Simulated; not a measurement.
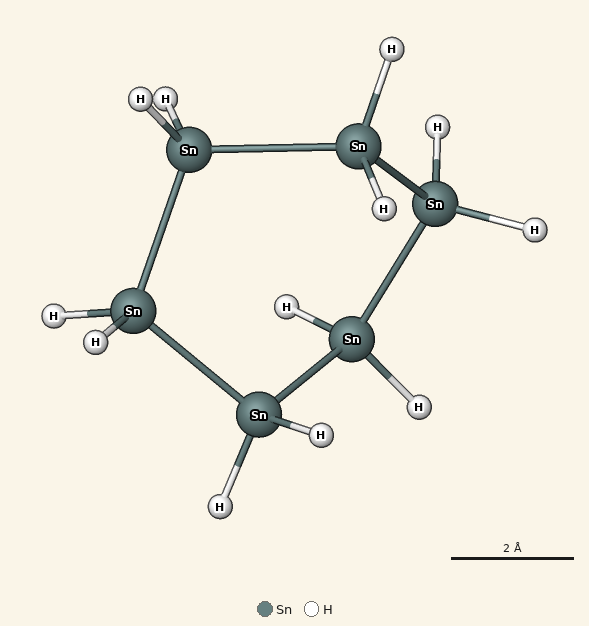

Figure 1. The input geometry (ball-and-stick view, seen at a tilt). Sticks mark near contacts.

# Geometry relaxation, with input and output: Sn6H12 (charge +1) (part 1 of 3)

Sn6H12 (cyclo-(SnH2)6), charge +1, multiplicity 2, computed with UKS PBE-D4/def2-SVP.

The geometry: PBE-D4/def2-SVP start. Figures and captions count atoms from 1; the log counts them from 0 in places.

Output:
```
Functional definition: PBE
  name "PBE"
  cite "Perdew, Burke & Ernzerhof, Phys. Rev. Lett. 77, 3865 (1996) doi:10.1103/PhysRevLett.77.3865"
  parent pbe
  parameter kappa = 0.804
  parameter beta = 0.06672455060314922
  exchange = pbe_x(kappa = kappa, mu = beta*pi^2/3)
  correlation = pbe_c(beta = beta)
these checks for a lower state are left out or cut short: stability, starts, cluster_reference, orbital_swaps, neighbouring_geometries, increment
2442 factors; their error is unknown
mean field evaluation 1: about -35173.0992 eV, gradient 1.6e1 eV
mean field evaluation 2: about -35173.6303 eV, gradient 1.4e1 eV
mean field evaluation 4: about -35173.9430 eV, gradient 9.6e0 eV
mean field evaluation 8: about -35174.9686 eV, gradient 3.1e0 eV
mean field evaluation 16: about -35175.0967 eV, gradient 1.5e-2 eV
mean field -35175.09673166 eV, -1292.6609623517 hartree, gradient 2.6e-6 eV, S^2 0.751420; 0 other end points of the search recorded, 0 dependent functions left out
the calculation of the forces begins
reference -35175.09680985 eV, -1292.6609652249 hartree; 72, 71 occupied and 144, 145 virtual orbitals, 2442 factors
relax step   1: F+E_penalty+E_count = -35175.76058326 eV  Δ(F+E_penalty+E_count) = +0.000e0 eV  max|allowed force component| = 8.057e-1 eV/Å  Δτ_max = 0.0000 Å  (49 SCF iters, accepted)
these checks for a lower state are left out or cut short: stability, starts, cluster_reference, orbital_swaps, neighbouring_geometries, increment
2442 factors; their error is unknown
mean field -35175.07146136 eV, -1292.6600336852 hartree, gradient 1.3e-6 eV, S^2 0.751489; 0 other end points of the search recorded, 0 dependent functions left out
[... from here on the field's lines of each further geometry are left out, up to the last ...]
relax step   2: F+E_penalty+E_count = -35175.71140423 eV  Δ(F+E_penalty+E_count) = +4.918e-2 eV  max|allowed force component| = 8.159e-1 eV/Å  Δτ_max = 0.1984 Å  (25 SCF iters, rejected (line search))
relax step   3: F+E_penalty+E_count = -35175.97974921 eV  Δ(F+E_penalty+E_count) = -2.192e-1 eV  max|allowed force component| = 1.125e-1 eV/Å  Δτ_max = 0.0966 Å  (21 SCF iters, accepted)
relax step   4: F+E_penalty+E_count = -35176.01846928 eV  Δ(F+E_penalty+E_count) = -3.872e-2 eV  max|allowed force component| = 4.133e-2 eV/Å  Δτ_max = 0.0954 Å  (21 SCF iters, accepted)
relax step   5: F+E_penalty+E_count = -35176.02270208 eV  Δ(F+E_penalty+E_count) = -4.233e-3 eV  max|allowed force component| = 2.210e-2 eV/Å  Δτ_max = 0.0357 Å  (22 SCF iters, accepted)
relax step   6: F+E_penalty+E_count = -35176.02631768 eV  Δ(F+E_penalty+E_count) = -3.616e-3 eV  max|allowed force component| = 2.332e-2 eV/Å  Δτ_max = 0.0435 Å  (22 SCF iters, accepted)
relax step   7: F+E_penalty+E_count = -35176.02921425 eV  Δ(F+E_penalty+E_count) = -2.897e-3 eV  max|allowed force component| = 2.557e-2 eV/Å  Δτ_max = 0.0459 Å  (22 SCF iters, accepted)
relax step   8: F+E_penalty+E_count = -35176.03446671 eV  Δ(F+E_penalty+E_count) = -5.252e-3 eV  max|allowed force component| = 7.150e-2 eV/Å  Δτ_max = 0.0783 Å  (22 SCF iters, accepted)
relax step   9: F+E_penalty+E_count = -35176.05736937 eV  Δ(F+E_penalty+E_count) = -2.290e-2 eV  max|allowed force component| = 2.814e-1 eV/Å  Δτ_max = 0.1956 Å  (25 SCF iters, accepted)
relax step  10: F+E_penalty+E_count = -35176.07129471 eV  Δ(F+E_penalty+E_count) = -1.393e-2 eV  max|allowed force component| = 4.579e-1 eV/Å  Δτ_max = 0.1930 Å  (25 SCF iters, accepted)
relax step  11: F+E_penalty+E_count = -35176.10961902 eV  Δ(F+E_penalty+E_count) = -3.832e-2 eV  max|allowed force component| = 4.150e-1 eV/Å  Δτ_max = 0.0962 Å  (20 SCF iters, accepted)
relax step  12: F+E_penalty+E_count = -35176.12842562 eV  Δ(F+E_penalty+E_count) = -1.881e-2 eV  max|allowed force component| = 2.545e-1 eV/Å  Δτ_max = 0.1378 Å  (21 SCF iters, accepted)
relax step  13: F+E_penalty+E_count = -35176.14605645 eV  Δ(F+E_penalty+E_count) = -1.763e-2 eV  max|allowed force component| = 1.769e-1 eV/Å  Δτ_max = 0.0660 Å  (20 SCF iters, accepted)
relax step  14: F+E_penalty+E_count = -35176.15631290 eV  Δ(F+E_penalty+E_count) = -1.026e-2 eV  max|allowed force component| = 1.002e-1 eV/Å  Δτ_max = 0.0438 Å  (19 SCF iters, accepted)
relax step  15: F+E_penalty+E_count = -35176.16647272 eV  Δ(F+E_penalty+E_count) = -1.016e-2 eV  max|allowed force component| = 6.590e-2 eV/Å  Δτ_max = 0.1070 Å  (20 SCF iters, accepted)
relax step  16: F+E_penalty+E_count = -35176.17602089 eV  Δ(F+E_penalty+E_count) = -9.548e-3 eV  max|allowed force component| = 1.215e-1 eV/Å  Δτ_max = 0.1670 Å  (19 SCF iters, accepted)
relax step  17: F+E_penalty+E_count = -35176.18351540 eV  Δ(F+E_penalty+E_count) = -7.495e-3 eV  max|allowed force component| = 1.421e-1 eV/Å  Δτ_max = 0.1947 Å  (20 SCF iters, accepted)
relax step  18: F+E_penalty+E_count = -35176.18895287 eV  Δ(F+E_penalty+E_count) = -5.437e-3 eV  max|allowed force component| = 1.285e-1 eV/Å  Δτ_max = 0.0430 Å  (20 SCF iters, accepted)
relax step  19: F+E_penalty+E_count = -35176.18885523 eV  Δ(F+E_penalty+E_count) = +9.763e-5 eV  max|allowed force component| = 1.703e-1 eV/Å  Δτ_max = 0.1950 Å  (20 SCF iters, rejected (line search))
relax step  20: F+E_penalty+E_count = -35176.19687569 eV  Δ(F+E_penalty+E_count) = -7.923e-3 eV  max|allowed force component| = 6.000e-2 eV/Å  Δτ_max = 0.0951 Å  (20 SCF iters, accepted)
relax step  21: F+E_penalty+E_count = -35176.19872188 eV  Δ(F+E_penalty+E_count) = -1.846e-3 eV  max|allowed force component| = 8.579e-2 eV/Å  Δτ_max = 0.0974 Å  (19 SCF iters, accepted)
relax step  22: F+E_penalty+E_count = -35176.20278210 eV  Δ(F+E_penalty+E_count) = -4.060e-3 eV  max|allowed force component| = 1.060e-1 eV/Å  Δτ_max = 0.0880 Å  (19 SCF iters, accepted)
relax step  23: F+E_penalty+E_count = -35176.20527364 eV  Δ(F+E_penalty+E_count) = -2.492e-3 eV  max|allowed force component| = 1.054e-1 eV/Å  Δτ_max = 0.0556 Å  (20 SCF iters, accepted)
relax step  24: F+E_penalty+E_count = -35176.20829948 eV  Δ(F+E_penalty+E_count) = -3.026e-3 eV  max|allowed force component| = 8.735e-2 eV/Å  Δτ_max = 0.0694 Å  (20 SCF iters, accepted)
relax step  25: F+E_penalty+E_count = -35176.21169664 eV  Δ(F+E_penalty+E_count) = -3.397e-3 eV  max|allowed force component| = 6.064e-2 eV/Å  Δτ_max = 0.1653 Å  (20 SCF iters, accepted)
relax step  26: F+E_penalty+E_count = -35176.21295787 eV  Δ(F+E_penalty+E_count) = -1.261e-3 eV  max|allowed force component| = 6.461e-2 eV/Å  Δτ_max = 0.0540 Å  (20 SCF iters, accepted)
relax step  27: F+E_penalty+E_count = -35176.21417119 eV  Δ(F+E_penalty+E_count) = -1.213e-3 eV  max|allowed force component| = 5.171e-2 eV/Å  Δτ_max = 0.0499 Å  (19 SCF iters, accepted)
relax step  28: F+E_penalty+E_count = -35176.21551935 eV  Δ(F+E_penalty+E_count) = -1.348e-3 eV  max|allowed force component| = 5.472e-2 eV/Å  Δτ_max = 0.0857 Å  (20 SCF iters, accepted)
relax step  29: F+E_penalty+E_count = -35176.20904251 eV  Δ(F+E_penalty+E_count) = +6.477e-3 eV  max|allowed force component| = 1.023e-1 eV/Å  Δτ_max = 0.1893 Å  (20 SCF iters, rejected (line search))
relax step  30: F+E_penalty+E_count = -35176.21575262 eV  Δ(F+E_penalty+E_count) = -2.333e-4 eV  max|allowed force component| = 4.872e-2 eV/Å  Δτ_max = 0.0928 Å  (20 SCF iters, accepted)
relax step  31: F+E_penalty+E_count = -35176.20917612 eV  Δ(F+E_penalty+E_count) = +6.576e-3 eV  max|allowed force component| = 1.786e-1 eV/Å  Δτ_max = 0.0978 Å  (20 SCF iters, rejected (line search))
the calculation of the forces begins
reference -35175.50215957 eV, -1292.6758615527 hartree; 72, 71 occupied and 144, 145 virtual orbitals, 2442 factors
relax step  32: F+E_penalty+E_count = -35176.21513390 eV  Δ(F+E_penalty+E_count) = +6.187e-4 eV  max|allowed force component| = 4.802e-2 eV/Å  Δτ_max = 0.0345 Å  (20 SCF iters, rejected (line search))
these checks for a lower state are left out or cut short: stability, starts, cluster_reference, orbital_swaps, neighbouring_geometries, increment
2442 factors; their error is unknown
mean field -35175.50396976 eV, -1292.6759280758 hartree, gradient 1.6e-6 eV, S^2 0.752386; 0 other end points of the search recorded, 0 dependent functions left out
the calculation of the forces begins
reference -35175.50404540 eV, -1292.6759308553 hartree; 72, 71 occupied and 144, 145 virtual orbitals, 2442 factors
relax step  33: F+E_penalty+E_count = -35176.21707514 eV  Δ(F+E_penalty+E_count) = -1.323e-3 eV  max|allowed force component| = 1.683e-2 eV/Å  Δτ_max = 0.0172 Å  (19 SCF iters, accepted)
```

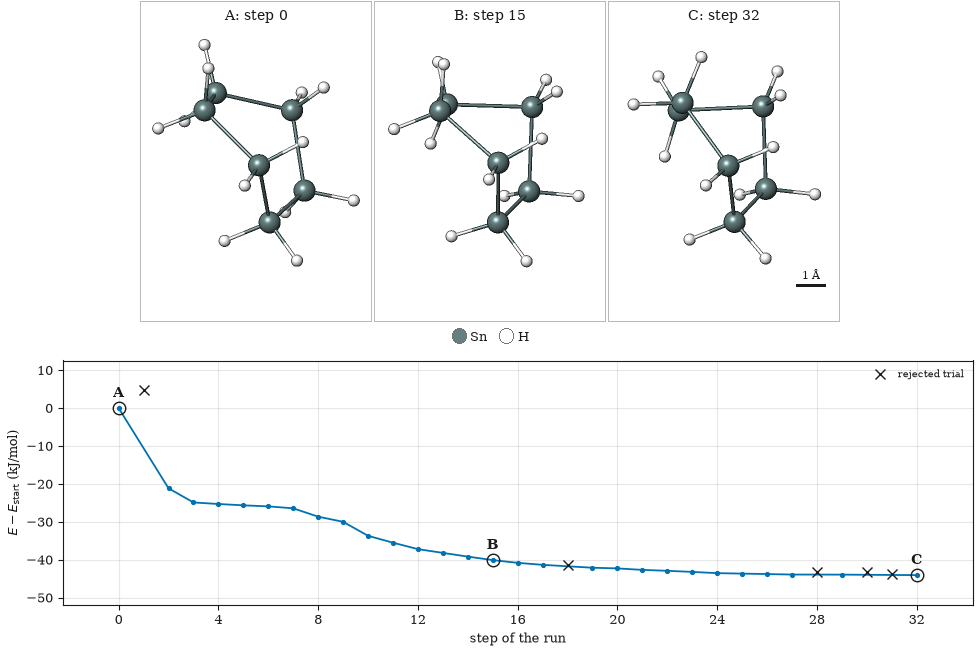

Figure 2. Frames of the relaxation (ball-and-stick view, seen at a tilt) above the curves, on which the letters mark them (the first geometry is step 0 here and step 1 in the log).

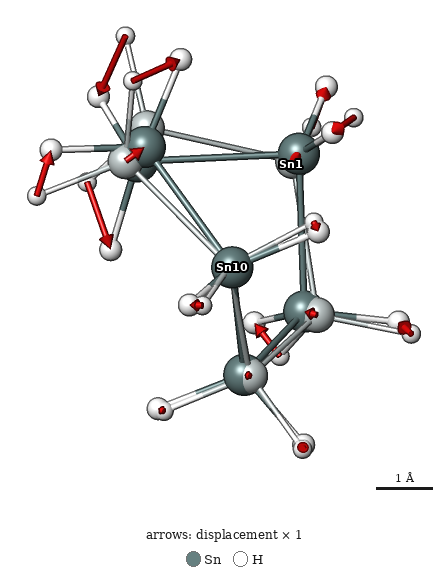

Figure 3. Start (faint) and end (solid) with the displacements as red arrows, at true length (ball-and-stick view, seen at a tilt). The two geometries are laid on each other by the best rigid fit. Over 32 geometry steps the energy falls by 44.0 kJ/mol. Largest force component: 0.81 eV/Å at the start, 0.017 eV/Å at the end. The line search rejected the trial steps at points 1, 18, 28, 30, 31 (counted from 0) and went back. H6 moves most after the best rigid fit: 1.48 Å. By element the largest moves are H 1.48 Å, Sn 0.64 Å. Among the contacts that change: Sn1–Sn4 2.811 → 2.923 Å, Sn1–Sn16 2.812 → 2.890 Å, Sn4–Sn7 2.817 → 2.885 Å, Sn10–Sn13 2.811 → 2.823 Å. Among the angles that change: Sn1–Sn4–Sn7 110.6° → 90.3°, Sn4–Sn1–Sn16 110.0° → 89.8°, H2–Sn1–Sn16 110.8° → 124.6°. (Atoms are counted from 1 in the order of the input.)

```
Total energy: -35176.21715077 eV, -1292.7021369945 hartree
Atom 0 at     2.364627     0.092932     0.388304 Å, force     0.010008     0.006425     0.016834 eV/Å
Atom 1 at     4.053164     0.426342     0.264297 Å, force     0.001887     0.000297    -0.004163 eV/Å
Atom 2 at     1.740717     0.751365     1.863482 Å, force    -0.001880     0.000594    -0.002246 eV/Å
Atom 3 at     0.899423     1.305926    -1.831034 Å, force    -0.000738    -0.003322    -0.014547 eV/Å
Atom 4 at     0.124109     0.031187    -2.709361 Å, force    -0.001627    -0.001985     0.002907 eV/Å
Atom 5 at     1.993577     2.151690    -2.863515 Å, force     0.000572    -0.000372     0.001436 eV/Å
Atom 6 at    -0.907641     2.566698     0.031216 Å, force    -0.004765     0.003572     0.009506 eV/Å
Atom 7 at     0.096981     3.666868     0.900311 Å, force     0.000539    -0.000411    -0.000283 eV/Å
Atom 8 at    -1.937509     3.398974    -1.085224 Å, force    -0.000644     0.001171    -0.001067 eV/Å
Atom 9 at    -2.046117     0.445791     1.502395 Å, force    -0.002236    -0.001825     0.002826 eV/Å
Atom 10 at    -3.736592     0.763011     1.631002 Å, force     0.003567     0.000296    -0.000546 eV/Å
Atom 11 at    -1.280208     0.449897     3.048233 Å, force    -0.000796    -0.000125    -0.004037 eV/Å
Atom 12 at    -1.613132    -2.015312     0.188449 Å, force    -0.000818     0.000231     0.001499 eV/Å
Atom 13 at    -2.196253    -3.321778     1.151624 Å, force    -0.000009     0.000388    -0.001817 eV/Å
Atom 14 at    -2.337910    -2.005606    -1.376967 Å, force     0.002610     0.001679    -0.000497 eV/Å
Atom 15 at     1.145515    -2.457668    -0.211700 Å, force    -0.007030    -0.007487    -0.008214 eV/Å
Atom 16 at     1.979751    -3.455388     0.932454 Å, force     0.000115     0.002778     0.000987 eV/Å
Atom 17 at     1.657509    -2.794943    -1.823977 Å, force     0.001243    -0.001904     0.001423 eV/Å
Dipole moment:     0.193090     0.076141    -0.088773 e Å
Checks for a lower state left out: stability, starts, cluster_reference, orbital_swaps, neighbouring_geometries, increment
```

Trajectory as extended XYZ (Å, eV, eV/Å), 33 frames, from step=1 to step=33:
```
18
Properties=species:S:1:pos:R:3:forces:R:3 step=1 energy=-35175.76058
Sn    2.5743   -0.1687    0.0223    0.6982  -0.3090   0.5333
H     4.1824   -0.4413   -0.5707   -0.1093   0.1242  -0.0790
H     2.7217    0.4205    1.6474   -0.0660   0.0201  -0.0688
Sn    1.2375    1.7609   -1.5235   -0.4466   0.5329  -0.6796
H     0.8884    1.0683   -3.0765    0.0409  -0.0668   0.1175
H     2.2422    3.1499   -1.7966    0.1171  -0.1563   0.1514
Sn   -1.1828    2.5126   -0.2941    0.0582   0.1684  -0.2647
H    -0.9663    4.0020    0.5700    0.1034  -0.1672   0.1536
H    -2.3922    2.7930   -1.5070    0.0512  -0.2123   0.0017
Sn   -2.0694    0.4991    1.4579   -0.2878   0.5815   0.6656
H    -3.7404    0.7313    1.8653    0.0575  -0.1578  -0.0735
H    -1.1646    0.6000    2.9347    0.0161  -0.0551  -0.0807
Sn   -1.6516   -2.0326    0.3106    0.0341  -0.8057  -0.5393
H    -2.4284   -3.2752    1.2412   -0.0240   0.2158   0.1172
H    -2.3783   -2.0441   -1.2659    0.0277   0.1140   0.0819
Sn    1.1023   -2.5648    0.0509   -0.1949  -0.2555  -0.0971
H     1.6331   -3.5771    1.3569   -0.0113   0.2265   0.1080
H     1.3922   -3.4338   -1.4234   -0.0644   0.2021  -0.0475
18
Properties=species:S:1:pos:R:3:forces:R:3 step=2 energy=-35175.71140 accepted=F
Sn    2.7334   -0.2063    0.1347   -0.8159   0.1923  -0.5909
H     4.2787   -0.3888   -0.6052    0.0655   0.0018   0.0629
H     2.7603    0.4462    1.7290    0.0968   0.0360   0.0589
Sn    1.1618    1.8416   -1.6814    0.7700  -0.4435   0.4469
H     0.8655    1.0209   -3.1644    0.0419  -0.0027  -0.0709
H     2.3259    3.1321   -1.7807   -0.1217  -0.1379  -0.0545
Sn   -1.1546    2.4928   -0.3448   -0.4044  -0.0248   0.4383
H    -0.8887    3.8949    0.6525   -0.0162  -0.0706  -0.1596
H    -2.3782    2.6565   -1.5571   -0.0334   0.0247   0.1003
Sn   -2.1368    0.5977    1.6159    0.3320  -0.5220  -0.8139
H    -3.8314    0.6831    1.9158   -0.0142   0.0305   0.0826
H    -1.1447    0.6117    3.0246   -0.0402   0.0029   0.1100
Sn   -1.6721   -2.1764    0.1858   -0.4429   0.6868   0.6021
H    -2.4867   -3.2418    1.2957    0.0485   0.0885  -0.1639
H    -2.4171   -2.0358   -1.3591   -0.0729  -0.0206  -0.0242
Sn    1.0441   -2.5643    0.0219    0.6055   0.1403   0.0697
H     1.6059   -3.4370    1.4203   -0.0887   0.0063  -0.1539
H     1.3347   -3.3270   -1.5035    0.0905   0.0118   0.0602
18
Properties=species:S:1:pos:R:3:forces:R:3 step=3 energy=-35175.97975
Sn    2.6235   -0.1721    0.0540    0.0811  -0.0242   0.0879
H     4.2046   -0.3940   -0.6040   -0.0058   0.0492  -0.0220
H     2.7244    0.4471    1.6643    0.0068   0.0258  -0.0022
Sn    1.2196    1.7773   -1.5832   -0.0670   0.0602  -0.1125
H     0.9007    1.0219   -3.1020    0.0321  -0.0343  -0.0038
H     2.3073    3.1112   -1.7699    0.0439  -0.0822   0.0475
Sn   -1.1724    2.4903   -0.3117   -0.0091   0.0510  -0.0606
H    -0.9203    3.9324    0.6176    0.0318  -0.0962   0.0264
H    -2.3941    2.7036   -1.5181    0.0098  -0.0781   0.0274
Sn   -2.0913    0.5206    1.5082   -0.0164   0.0640   0.0984
H    -3.7719    0.6783    1.8722   -0.0020  -0.0536  -0.0007
H    -1.1535    0.5817    2.9585   -0.0035  -0.0239   0.0120
Sn   -1.6704   -2.0726    0.2645   -0.0080  -0.1021  -0.0937
H    -2.4691   -3.2213    1.2841   -0.0165   0.0976   0.0281
H    -2.4091   -2.0090   -1.2941   -0.0316   0.0346   0.0034
Sn    1.0792   -2.5505    0.0349   -0.0269  -0.0758  -0.0322
H     1.6161   -3.4884    1.3913   -0.0197   0.1047   0.0007
H     1.3767   -3.3565   -1.4668    0.0008   0.0834  -0.0041
18
Properties=species:S:1:pos:R:3:forces:R:3 step=4 energy=-35176.01847
Sn    2.6495   -0.1455    0.0794   -0.0087   0.0153  -0.0019
H     4.2254   -0.3408   -0.5983   -0.0042   0.0046   0.0006
H     2.7511    0.4900    1.6831   -0.0065   0.0079  -0.0127
Sn    1.2196    1.7330   -1.6162   -0.0075  -0.0007   0.0022
H     0.9287    0.9596   -3.1315    0.0222  -0.0148   0.0141
H     2.3512    3.0324   -1.7668   -0.0039  -0.0158   0.0055
Sn   -1.1639    2.4280   -0.3193   -0.0015   0.0321  -0.0194
H    -0.8926    3.8441    0.6365    0.0208  -0.0066  -0.0124
H    -2.4002    2.6109   -1.5112   -0.0153  -0.0267   0.0281
Sn   -2.0945    0.5090    1.5518    0.0093  -0.0202  -0.0032
H    -3.7790    0.6345    1.9086    0.0045  -0.0029  -0.0008
H    -1.1589    0.5527    3.0040   -0.0015  -0.0124  -0.0098
Sn   -1.6963   -2.0445    0.2248    0.0034   0.0072   0.0004
H    -2.5121   -3.1432    1.2824    0.0064   0.0129  -0.0053
H    -2.4571   -1.9593   -1.3220   -0.0107   0.0207   0.0170
Sn    1.0589   -2.4957    0.0096   -0.0134  -0.0413  -0.0049
H     1.5953   -3.3954    1.3865   -0.0212   0.0061   0.0008
H     1.3749   -3.2698   -1.5014    0.0278   0.0345   0.0015
18
Properties=species:S:1:pos:R:3:forces:R:3 step=5 energy=-35176.02270
Sn    2.6472   -0.1405    0.0831   -0.0168   0.0103   0.0057
H     4.2218   -0.3307   -0.5977    0.0022  -0.0021   0.0063
H     2.7439    0.5041    1.6825    0.0005   0.0065  -0.0001
Sn    1.2174    1.7233   -1.6194   -0.0127  -0.0089   0.0014
H     0.9436    0.9352   -3.1293    0.0129  -0.0085   0.0032
H     2.3561    3.0159   -1.7627   -0.0046   0.0006  -0.0030
Sn   -1.1631    2.4213   -0.3218    0.0016   0.0125  -0.0045
H    -0.8748    3.8354    0.6306    0.0044   0.0057  -0.0187
H    -2.4167    2.5841   -1.4970   -0.0111  -0.0035   0.0176
Sn   -2.0902    0.5051    1.5552    0.0200  -0.0154  -0.0062
H    -3.7748    0.6259    1.9105    0.0018   0.0068   0.0042
H    -1.1522    0.5386    3.0049    0.0002  -0.0053   0.0024
Sn   -1.6988   -2.0370    0.2181    0.0052   0.0162  -0.0036
H    -2.5150   -3.1280    1.2816    0.0053  -0.0058  -0.0062
H    -2.4715   -1.9350   -1.3207   -0.0082   0.0091   0.0058
Sn    1.0547   -2.4906    0.0050   -0.0135  -0.0188  -0.0016
H     1.5782   -3.3859    1.3888   -0.0093  -0.0097  -0.0080
H     1.3939   -3.2413   -1.5117    0.0221   0.0103   0.0053
```

The PBE-D4/def2-SVP relaxation behind this (18 atoms in its input) took 92 s (wall time) on 4 threads of Intel Xeon Platinum 8581C. The command was `dft run in.yaml --threads 4 --pin off --events-out ev --progress --plain --max-ram 6963MiB`. The host was shared with other jobs. The program was a development build.
